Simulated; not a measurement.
# C3H5Al: one molecule under many settings

Aim: run C3H5Al under a spread of inputs, and see what each costs and gives.

Method: the settings change from run to run; program: unnamed code, Gaussian basis.

## 1. The molecule

An earlier PBE0-D4 in a triple-zeta def2 set relaxation fixed the geometry.

SMILES `C[C]1=[CH][AlH]1`, 9 atoms, charge 0, spin multiplicity 1.

Atoms are counted from 1 here; the program's logs count them from 0.

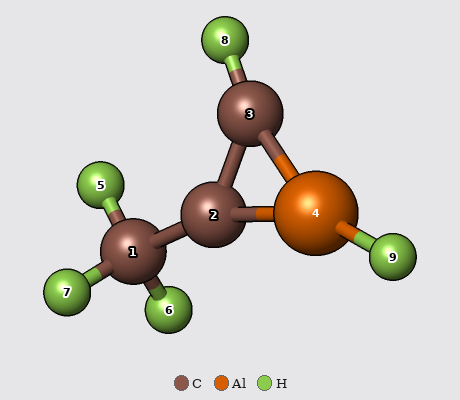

The geometry (carbon brown, aluminium orange, hydrogen green); atoms are numbered from 1 in the order of the file.

Coordinates:

```xyz
9

C     0.2736    0.8570   -1.0660
C    -0.0369    0.0358    0.1295
C     0.0346   -1.3198    0.3053
Al   -0.5449   -0.4814    1.8456
H     0.6003    0.2455   -1.9146
H    -0.6019    1.4373   -1.3715
H     1.0586    1.5841   -0.8385
H     0.3454   -2.0544   -0.4390
H    -1.0402   -0.3504    3.3320
```

## 2. r2SCANh/x2c-TZVPPall

Options: unrestricted orbitals, a point charge of 2.00 e beside it, D4 dispersion, the search for lower states set to off.

in.yaml

```yaml
crystal:
  periodic: [false, false, false]
  atoms:
    - {symbol: C, position_ang: [0.273575, 0.856959, -1.066044]}
    - {symbol: C, position_ang: [-0.036880, 0.035845, 0.129505]}
    - {symbol: C, position_ang: [0.034560, -1.319837, 0.305317]}
    - {symbol: Al, position_ang: [-0.544892, -0.481370, 1.845643]}
    - {symbol: H, position_ang: [0.600272, 0.245459, -1.914571]}
    - {symbol: H, position_ang: [-0.601856, 1.437347, -1.371481]}
    - {symbol: H, position_ang: [1.058580, 1.584051, -0.838501]}
    - {symbol: H, position_ang: [0.345352, -2.054359, -0.438985]}
    - {symbol: H, position_ang: [-1.040212, -0.350394, 3.332017]}
basis:
  gaussian: {orbitals: x2c-TZVPPall, point_charges: [{charge: 2.00, position_ang: [5.696, 0.205, 0.951]}]}
magnetization: {spin_polarized: true, initial_magnetization: 0}
hamiltonian: {xc: {name: r2SCANh}, dispersion: d4}
scf: {lower_state_search: off}
output: {forces: true}
```

Started as:

```
> dft run in.yaml --threads 2 --pin off --events-out ev --progress --plain --max-ram 4352MiB
```

Output (excerpt; [...] marks lines left out):

```text
Functional definition: r2SCANh
  name "r2SCANh"
  cite "Bursch, Neugebauer, Ehlert & Grimme, J. Chem. Phys. 156, 134105 (2022) doi:10.1063/5.0086040"
  cite "Furness, Kaplan, Ning, Perdew & Sun, J. Phys. Chem. Lett. 11, 8208 (2020) doi:10.1021/acs.jpclett.0c02405"
  cite "Furness, Kaplan, Ning, Perdew & Sun, J. Phys. Chem. Lett. 11, 9248 (2020) doi:10.1021/acs.jpclett.0c03077"
  parent r2scan
[...]
1102 factors; their error is unknown
[...]
mean field -9799.01816803 eV, -360.1072756621 hartree, gradient 2.2e-6 eV, S^2 0.000000; 0 other end points of the search recorded, 0 dependent functions left out
[...]
reference -9799.01818379 eV, -360.1072762412 hartree; 18, 18 occupied and 187, 187 virtual orbitals, 1102 factors
Total energy: -9799.05905791 eV, -360.1087783373 hartree
Relativity: scalar
Atom 0 at     0.273575     0.856959    -1.066044 Å, force    -0.059709    -0.076886    -0.151828 eV/Å
Atom 1 at    -0.036880     0.035845     0.129505 Å, force     0.310900     0.171092     0.102023 eV/Å
Atom 2 at     0.034560    -1.319837     0.305317 Å, force     0.378774    -0.140067     0.052910 eV/Å
Atom 3 at    -0.544892    -0.481370     1.845643 Å, force    -0.535675    -0.057015     0.192446 eV/Å
Atom 4 at     0.600272     0.245459    -1.914571 Å, force    -0.064768     0.037477    -0.000872 eV/Å
Atom 5 at    -0.601856     1.437347    -1.371481 Å, force     0.143348    -0.022509     0.002800 eV/Å
Atom 6 at     1.058580     1.584051    -0.838501 Å, force    -0.080675     0.091223    -0.010977 eV/Å
Atom 7 at     0.345352    -2.054359    -0.438985 Å, force    -0.135375     0.016653    -0.050772 eV/Å
Atom 8 at    -1.040212    -0.350394     3.332017 Å, force     0.159357     0.006648    -0.097783 eV/Å
Dipole moment:    -0.403270     0.078692     0.083845 e Å
Checks for a lower state left out: stability, starts, cluster_reference, orbital_swaps, neighbouring_geometries, increment
```

Wall time 9.5 s (2 threads of Arm Neoverse V1, shared host); peak memory 0.49 GiB.

Largest force 0.572 eV/Å, dipole 2.01 D, ⟨S²⟩ 0.000.

## 3. B97M-V/def2-TZVP

Set apart from the defaults: charge +1, multiplicity 2, restricted open-shell orbitals, atoms shaken by 0.03 Å.

in.yaml

```yaml
crystal:
  periodic: [false, false, false]
  atoms:
    - {symbol: C, position_ang: [0.289498, 0.872408, -1.048375]}
    - {symbol: C, position_ang: [-0.003735, -0.016788, 0.084165]}
    - {symbol: C, position_ang: [-0.000586, -1.259217, 0.349362]}
    - {symbol: Al, position_ang: [-0.543751, -0.461777, 1.859330]}
    - {symbol: H, position_ang: [0.591829, 0.251771, -1.892531]}
    - {symbol: H, position_ang: [-0.568917, 1.450899, -1.422656]}
    - {symbol: H, position_ang: [1.052048, 1.525240, -0.838385]}
    - {symbol: H, position_ang: [0.362437, -2.010142, -0.375075]}
    - {symbol: H, position_ang: [-0.994069, -0.311006, 3.323266]}
basis:
  gaussian: {orbitals: def2-TZVP}
total_charge: 1
magnetization: {spin_polarized: false, initial_magnetization: 1}
hamiltonian: {xc: {name: B97M-V}}
output: {forces: true}
```

Same command.

Output (excerpt; [...] marks lines left out):

```text
Functional definition: B97M-V
  name "B97M-V"
  cite "Mardirossian & Head-Gordon, J. Chem. Phys. 142, 074111 (2015) doi:10.1063/1.4907719"
  cite "Becke, J. Chem. Phys. 107, 8554 (1997) doi:10.1063/1.475007"
  cite "Vydrov & Van Voorhis, J. Chem. Phys. 133, 244103 (2010) doi:10.1063/1.3521275"
  # Of w^i u^j: cxij and so on, Table III.
[...]
  gx(w, u) = cx00 + cx01*u + cx02*u^2 + (cx10 + cx11*u)*w
  gss(w, u) = css00 + css02*u^2 + css10*w + (css32*w^3 + css42*w^4)*u^2
  gos(w, u) = cos00 + cos01*u + cos03*u^3 + cos10*w + cos32*w^3*u^2
[...]
      + integral(e_c_pw_mod_opposite_spin*gos(b97_w_opposite, b97_u_opposite)) + vv10(b, c)
1019 factors; their error is unknown
[...]
mean field -9778.91138609 eV, -359.3683650547 hartree, gradient 4.1e-5 eV, S^2 0.750000; 0 other end points of the search recorded, 0 dependent functions left out
[...]
reference -9778.91145018 eV, -359.3683674098 hartree; 18, 17 occupied and 142, 143 virtual orbitals, 1019 factors
Total energy: -9778.91145018 eV, -359.3683674098 hartree
Atom 0 at     0.289498     0.872408    -1.048375 Å, force    -2.107412    -0.543566    -0.556210 eV/Å
Atom 1 at    -0.003735    -0.016788     0.084165 Å, force     0.533528     1.891731    -2.826641 eV/Å
Atom 2 at    -0.000586    -1.259217     0.349362 Å, force     0.752525    -2.426949    -1.352878 eV/Å
Atom 3 at    -0.543751    -0.461777     1.859330 Å, force    -0.890973     0.008050     2.838038 eV/Å
Atom 4 at     0.591829     0.251771    -1.892531 Å, force     0.067441    -0.276898     0.124665 eV/Å
Atom 5 at    -0.568917     1.450899    -1.422656 Å, force     0.226388    -0.218397     0.487185 eV/Å
Atom 6 at     1.052048     1.525240    -0.838385 Å, force     1.750237     1.617843     0.544345 eV/Å
Atom 7 at     0.362437    -2.010142    -0.375075 Å, force    -0.310842    -0.209270     0.775004 eV/Å
Atom 8 at    -0.994069    -0.311006     3.323266 Å, force    -0.020893     0.157456    -0.033508 eV/Å
Dipole moment:    -0.054826     0.013485     0.158794 e Å
```

Wall time 27 s (2 threads of Arm Neoverse V1, shared host); peak memory 0.42 GiB.

Largest force 3.443 eV/Å.

## 4. wB97/def2-TZVPP

in.yaml

```yaml
crystal:
  periodic: [false, false, false]
  atoms:
    - {symbol: C, position_ang: [0.273575, 0.856959, -1.066044]}
    - {symbol: C, position_ang: [-0.036880, 0.035845, 0.129505]}
    - {symbol: C, position_ang: [0.034560, -1.319837, 0.305317]}
    - {symbol: Al, position_ang: [-0.544892, -0.481370, 1.845643]}
    - {symbol: H, position_ang: [0.600272, 0.245459, -1.914571]}
    - {symbol: H, position_ang: [-0.601856, 1.437347, -1.371481]}
    - {symbol: H, position_ang: [1.058580, 1.584051, -0.838501]}
    - {symbol: H, position_ang: [0.345352, -2.054359, -0.438985]}
    - {symbol: H, position_ang: [-1.040212, -0.350394, 3.332017]}
basis:
  gaussian: {orbitals: def2-TZVPP}
hamiltonian: {xc: {name: wB97}}
```

Launched as before.

Output (excerpt; [...] marks lines left out):

```text
Functional definition: wB97
  name "wB97"
  cite "Chai & Head-Gordon, J. Chem. Phys. 128, 084106 (2008) doi:10.1063/1.2834918"
  cite "Becke, J. Chem. Phys. 107, 8554 (1997) doi:10.1063/1.475007"
[...]
  # The coefficients of nought are those of the uniform gas.
[...]
      + integral(e_c_pw_opposite_spin*poly(b97_u_opposite, 1, cos1, cos2, cos3, cos4))
1104 factors; their error is unknown
372 factors; integrals over basis functions are off by at most 3.2e-5 eV
[...]
mean field -9787.65342258 eV, -359.6896289700 hartree, gradient 4.9e-5 eV, S^2 0.000000; 0 other end points of the search recorded, 0 dependent functions left out
reference -9787.65341111 eV, -359.6896285484 hartree; 18, 18 occupied and 187, 187 virtual orbitals, 1104 factors
Total energy: -9787.65341111 eV, -359.6896285484 hartree
```

Run time: 8 s. Hardware: 2 threads of Arm Neoverse V1, shared host; peak memory 0.34 GiB.

## 5. wB97/x2c-TZVPPall

This run has relativity set to scalar.

in.yaml, as its differences from that of step 4:

```diff
@@ -13,3 +13,4 @@
 basis:
-  gaussian: {orbitals: def2-TZVPP}
-hamiltonian: {xc: {name: wB97}}
+  gaussian: {orbitals: x2c-TZVPPall}
+hamiltonian: {xc: {name: wB97}, pseudopotentials: {relativity: scalar}}
+output: {forces: true}
```

Same command.

Output (excerpt; [...] marks lines left out):

```text
Functional definition: wB97
  name "wB97"
  cite "Chai & Head-Gordon, J. Chem. Phys. 128, 084106 (2008) doi:10.1063/1.2834918"
  cite "Becke, J. Chem. Phys. 107, 8554 (1997) doi:10.1063/1.475007"
[...]
  # The coefficients of nought are those of the uniform gas.
[...]
      + integral(e_c_pw_opposite_spin*poly(b97_u_opposite, 1, cos1, cos2, cos3, cos4))
1102 factors; their error is unknown
369 factors; integrals over basis functions are off by at most 3.2e-5 eV
[...]
mean field -9800.91994640 eV, -360.1771647282 hartree, gradient 6.0e-5 eV, S^2 0.000000; 0 other end points of the search recorded, 0 dependent functions left out
[...]
reference -9800.91993473 eV, -360.1771642991 hartree; 18, 18 occupied and 187, 187 virtual orbitals, 1102 factors
Total energy: -9800.91993473 eV, -360.1771642991 hartree
Relativity: scalar
Atom 0 at     0.273575     0.856959    -1.066044 Å, force     0.070530     0.175755    -0.264814 eV/Å
Atom 1 at    -0.036880     0.035845     0.129505 Å, force    -0.149648    -0.092021     0.489870 eV/Å
Atom 2 at     0.034560    -1.319837     0.305317 Å, force    -0.060781    -0.036933     0.193972 eV/Å
Atom 3 at    -0.544892    -0.481370     1.845643 Å, force     0.091899    -0.029038    -0.274407 eV/Å
Atom 4 at     0.600272     0.245459    -1.914571 Å, force    -0.006003     0.008713     0.016863 eV/Å
Atom 5 at    -0.601856     1.437347    -1.371481 Å, force     0.020538    -0.025749     0.003382 eV/Å
Atom 6 at     1.058580     1.584051    -0.838501 Å, force    -0.015436    -0.028702    -0.007725 eV/Å
Atom 7 at     0.345352    -2.054359    -0.438985 Å, force    -0.000822     0.037282    -0.007423 eV/Å
Atom 8 at    -1.040212    -0.350394     3.332017 Å, force     0.049723    -0.009305    -0.149717 eV/Å
Dipole moment:    -0.047913     0.108227     0.116884 e Å
```

Wall time 10 s (2 threads of Arm Neoverse V1, shared host); peak memory 0.34 GiB.

Largest force 0.520 eV/Å, dipole 0.80 D.

(Continued in part 2 of 2.)
